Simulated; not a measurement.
**CHGeN (triplet): correlated methods under varied settings at a displaced geometry (v2)**

Aim: run CHGeN (triplet) at one geometry under a spread of methods and options, and see what each costs and gives.

The runs use an electronic-structure code, Gaussian basis; the settings change from run to run.

23 further runs of the same task are left out: 8 that didn't finish, 15 set aside as unsound or not needed.

### Step 1. The geometry

The geometry is a PBE0/def2-TZVP stationary point (not a proven minimum) with its atoms shifted at random (size 0.100 Å). No spin-orbit coupling is included. The filled d shell of Ge may be among the frozen orbitals whatever the setting's name suggests; the logs give the count.

4 atoms, charge 0, spin multiplicity 3.

Atoms are counted from 1 here; the program's logs count them from 0.

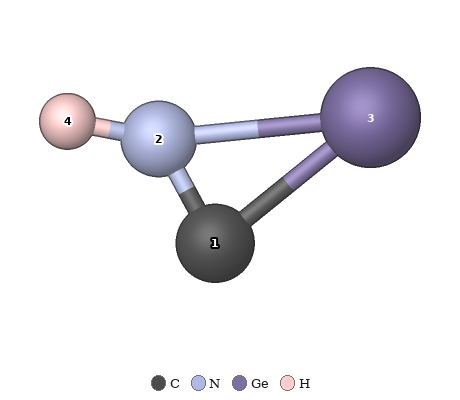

The structure; carbon dark grey, nitrogen light blue, germanium purple, hydrogen pink; atoms are numbered from 1 in the order of the file.

Geometry (Å):

```
C     0.08755   -0.76784    1.37443
N    -0.07733    0.44360    1.63252
Ge   -0.00071    0.02868   -0.57654
H     0.08240    0.91807    2.48609
```

### Step 2. CCSD(T) on UHF/cc-pVDZ

Contents of in.yaml:

```yaml
crystal:
  periodic: [false, false, false]
  atoms:
    - {symbol: C, position_ang: [0.087546, -0.767841, 1.374433]}
    - {symbol: N, position_ang: [-0.077328, 0.443597, 1.632516]}
    - {symbol: Ge, position_ang: [-0.000708, 0.028684, -0.576540]}
    - {symbol: H, position_ang: [0.082401, 0.918072, 2.486093]}
basis:
  gaussian: {orbitals: cc-pVDZ}
magnetization: {spin_polarized: true, initial_magnetization: 2}
correlation: {method: ccsd_t, electrons: outside_noble_gas}
accuracy: high
```

Launch:

```sh
> dft run in.yaml --threads 1 --pin off --events-out ev --progress --plain --max-ram 2393MiB
```

The log of the run, shortened:

```text
Functional definition: HF
  name "HF"
  cite "Fock, Z. Phys. 61, 126 (1930) doi:10.1007/BF01340294"
  parent pbe
[...]
1283 factors; integrals over basis functions are off by at most 4.4e-9 eV
[...]
mean field -58997.92510783 eV, -2168.1337574830 hartree, gradient 7.6e-8 eV, S^2 2.064456; 6 other end points of the search recorded, 0 dependent functions left out
determinant -58997.92510783 eV, -2168.1337574830 hartree, with singles and doubles -59007.61301939 eV, -2168.4897816658 hartree
determinant -58996.67733604 eV, -2168.0879027152 hartree, with singles and doubles -59006.31131107 eV, -2168.4419447675 hartree
determinant -58994.81489445 eV, -2168.0194592494 hartree, with singles and doubles -59004.34634813 eV, -2168.3697337114 hartree
16 core orbitals not correlated: weight in the atoms' cores, before any rotation towards them, 0.999 or more for the frozen orbitals, at most 0.001 for the correlated occupied ones
reference -58997.92510783 eV, -2168.1337574830 hartree; 8, 6 occupied and 36, 38 virtual orbitals, 1283 factors
second order -8.91258099 eV of doubles, -0.00000000 eV of singles
cycle   1  -9.68794212 eV  change   -3.1e-5 eV  update   3.0e-3
[...]
cycle  26  -9.69017015 eV  change   7.2e-10 eV  update   1.5e-9
perturbative correction -0.43051317 eV, -0.0158210672 hartree
Total energy: -59008.04579115 eV, -2168.5056857348 hartree
```

Wall time 13 s (1 thread of Arm Neoverse V2, shared host).

From the report: ⟨S²⟩ of the determinant 2.064 (pure triplet: 2.00); correlation -10.1207 eV; T1 0.030; largest double amplitude 0.06.

### Step 3. BCCD on UHF/def2-SVP

Changes to in.yaml since step 2:

```diff
@@ -8,5 +8,7 @@
 basis:
-  gaussian: {orbitals: cc-pVDZ}
+  gaussian: {orbitals: def2-SVP}
 magnetization: {spin_polarized: true, initial_magnetization: 2}
-correlation: {method: ccsd_t, electrons: outside_noble_gas}
+hamiltonian: {pseudopotentials: {relativity: none}}
+correlation: {method: bccd, electrons: outside_noble_gas}
 accuracy: high
+output: {forces: true}
```

Same command.

The log of the run, shortened:

```text
Functional definition: HF
  name "HF"
  cite "Fock, Z. Phys. 61, 126 (1930) doi:10.1007/BF01340294"
  parent pbe
[...]
1332 factors; integrals over basis functions are off by at most 4.4e-9 eV
[...]
mean field -58989.31157971 eV, -2167.8172161630 hartree, gradient 3.9e-8 eV, S^2 2.062157; 6 other end points of the search recorded, 0 dependent functions left out
determinant -58989.31157971 eV, -2167.8172161630 hartree, with singles and doubles -58998.98771115 eV, -2168.1728074344 hartree
determinant -58988.04950310 eV, -2167.7708357030 hartree, with singles and doubles -58997.67618776 eV, -2168.1246098390 hartree
determinant -58986.34491957 eV, -2167.7081934137 hartree, with singles and doubles -58996.17764550 eV, -2168.0695394266 hartree
16 core orbitals not correlated: weight in the atoms' cores, before any rotation towards them, 0.999 or more for the frozen orbitals, at most 0.001 for the correlated occupied ones
reference -58989.31157971 eV, -2167.8172161630 hartree; 8, 6 occupied and 41, 43 virtual orbitals, 1332 factors
second order -8.91442841 eV of doubles, -0.00000000 eV of singles
cycle   1  -9.63151913 eV  change    4.5e-2 eV  update   1.8e-2
[...]
cycle  30  -9.63953111 eV  change   -1.0e-9 eV  update   1.2e-9
[...]
Total energy: -58998.95111082 eV, -2168.1714623972 hartree
Atom 0 at     0.087546    -0.767841     1.374433 Å, force    -0.142934     0.435646     0.189244 eV/Å
Atom 1 at    -0.077328     0.443597     1.632516 Å, force     0.142125    -1.443548    -1.222201 eV/Å
Atom 2 at    -0.000708     0.028684    -0.576540 Å, force    -0.060182     0.069219    -0.309248 eV/Å
Atom 3 at     0.082401     0.918072     2.486093 Å, force     0.060992     0.938683     1.342205 eV/Å
Dipole moment:     0.038941     0.257053     0.261197 e Å
```

Wall time 43 s (1 thread of Arm Neoverse V2, shared host); peak memory 0.56 GiB.

From the report: ⟨S²⟩ of the determinant 2.062 (pure triplet: 2.00); correlation -9.6395 eV; largest double amplitude 0.06.

### Step 4. CCSD/cc-pVDZ

Contents of in.yaml:

```yaml
crystal:
  periodic: [false, false, false]
  atoms:
    - {symbol: C, position_ang: [0.087546, -0.767841, 1.374433]}
    - {symbol: N, position_ang: [-0.077328, 0.443597, 1.632516]}
    - {symbol: Ge, position_ang: [-0.000708, 0.028684, -0.576540]}
    - {symbol: H, position_ang: [0.082401, 0.918072, 2.486093]}
basis:
  gaussian: {orbitals: cc-pVDZ}
magnetization: {spin_polarized: false, initial_magnetization: 2}
hamiltonian: {xc: {name: r2SCAN}}
correlation: {method: ccsd, electrons: outside_noble_gas}
```

Launched as before.

The log of the run, shortened:

```text
Functional definition: r2SCAN
  name "r2SCAN"
  cite "Furness, Kaplan, Ning, Perdew & Sun, J. Phys. Chem. Lett. 11, 8208 (2020) doi:10.1021/acs.jpclett.0c02405"
  cite "Furness, Kaplan, Ning, Perdew & Sun, J. Phys. Chem. Lett. 11, 9248 (2020) doi:10.1021/acs.jpclett.0c03077"
  parent r2scan
[...]
643 factors; integrals over basis functions are off by at most 8.7e-4 eV
[...]
mean field -59055.29286237 eV, -2170.2419835770 hartree, gradient 7.0e-6 eV, S^2 2.000000; 0 other end points of the search recorded, 0 dependent functions left out
[...]
16 core orbitals not correlated: weight in the atoms' cores, before any rotation towards them, 0.999 or more for the frozen orbitals, at most 0.001 for the correlated occupied ones
reference -58996.92462508 eV, -2168.0969904199 hartree; 8, 6 occupied and 36, 38 virtual orbitals, 643 factors
second order -9.81345758 eV of doubles, -0.47568954 eV of singles
cycle   1  -9.88882663 eV  change    3.9e-1 eV  update   1.1e-1
[...]
cycle  15  -10.39741715 eV  change    5.4e-6 eV  update   7.7e-6
Total energy: -59007.32204223 eV, -2168.4790884526 hartree
```

Run time: 9 s. Hardware: 1 thread of Arm Neoverse V2, shared host.

From the report: correlation -10.3974 eV; T1 0.025; largest double amplitude 0.06. The orbitals are Kohn-Sham ones, so correlation energy and T1 don't compare with those on Hartree-Fock orbitals.

### Step 5. BCCD/cc-pVDZ

Changes to in.yaml since step 4:

```diff
@@ -9,4 +9,6 @@
   gaussian: {orbitals: cc-pVDZ}
-magnetization: {spin_polarized: false, initial_magnetization: 2}
+magnetization: {spin_polarized: true, initial_magnetization: 2}
 hamiltonian: {xc: {name: r2SCAN}}
-correlation: {method: ccsd, electrons: outside_noble_gas}
+correlation: {method: bccd, electrons: outside_noble_gas, diis_vectors: 12}
+scf: {lower_state_search: light}
+output: {forces: true}
```

Same command.

The log of the run, shortened:

```text
Functional definition: r2SCAN
  name "r2SCAN"
  cite "Furness, Kaplan, Ning, Perdew & Sun, J. Phys. Chem. Lett. 11, 8208 (2020) doi:10.1021/acs.jpclett.0c02405"
  cite "Furness, Kaplan, Ning, Perdew & Sun, J. Phys. Chem. Lett. 11, 9248 (2020) doi:10.1021/acs.jpclett.0c03077"
  parent r2scan
[...]
643 factors; integrals over basis functions are off by at most 8.7e-4 eV
[...]
mean field -59055.37896485 eV, -2170.2451477848 hartree, gradient 4.2e-6 eV, S^2 2.016431; 0 other end points of the search recorded, 0 dependent functions left out
16 core orbitals not correlated: weight in the atoms' cores, before any rotation towards them, 0.999 or more for the frozen orbitals, at most 0.001 for the correlated occupied ones
reference -58997.14764128 eV, -2168.1051861140 hartree; 8, 6 occupied and 36, 38 virtual orbitals, 643 factors
second order -9.67166756 eV of doubles, -0.36875055 eV of singles
cycle   1  -9.71095964 eV  change    3.2e-1 eV  update   1.1e-1
[...]
cycle  18  -10.19789023 eV  change   -1.0e-8 eV  update   1.5e-6
[...]
Total energy: -59007.34553151 eV, -2168.4799516676 hartree
Atom 0 at     0.087546    -0.767841     1.374433 Å, force    -0.034369    -0.266819     0.356445 eV/Å
Atom 1 at    -0.077328     0.443597     1.632516 Å, force    -0.002183    -0.836877    -1.214082 eV/Å
Atom 2 at    -0.000708     0.028684    -0.576540 Å, force    -0.066112     0.174728    -0.562977 eV/Å
Atom 3 at     0.082401     0.918072     2.486093 Å, force     0.102664     0.928967     1.420615 eV/Å
Dipole moment:     0.037479     0.263080     0.269114 e Å
```

Run time: 20 s. Hardware: 1 thread of Arm Neoverse V2, shared host.

From the report: ⟨S²⟩ of the determinant 2.016 (pure triplet: 2.00); correlation -10.1979 eV; largest double amplitude 0.06.

### Step 6. The runs in one table

Where basis and cores are those of an earlier UCCSDT(Q)/cc-pVDZ run (-59008.1221 eV), and the state is the same kind, the miss against it is given.

```
                            level         correlated  functions  energy (eV)  from UCCSDT(Q) (meV)  time
           CCSD(T) on UHF/cc-pVDZ  outside noble gas         60  -59008.0458                  76.3  13 s
             BCCD on UHF/def2-SVP  outside noble gas         65  -58998.9511                        43 s
CCSD/cc-pVDZ (on r2SCAN orbitals)  outside noble gas         60  -59007.3220                 800.1   9 s
BCCD/cc-pVDZ (on r2SCAN orbitals)  outside noble gas         60  -59007.3455                 776.6  20 s
```

### Step 7. What came out

| quantity | value |
| --- | --- |
| runs | 4 |
| quickest | CCSD/cc-pVDZ (on r2SCAN orbitals), 9 s |
| slowest | BCCD on UHF/def2-SVP, 43 s |

**Reading.** Total energies in different bases, with other cores or another treatment of relativity can't be set against each other. BCCD on UHF/def2-SVP took 5 times as long as CCSD/cc-pVDZ (on r2SCAN orbitals); the jobs differ in more than the method. Among the correlated runs with a miss given, it spans +76 to +800 meV. Cores frozen from Kohn-Sham orbitals shift the total energy.
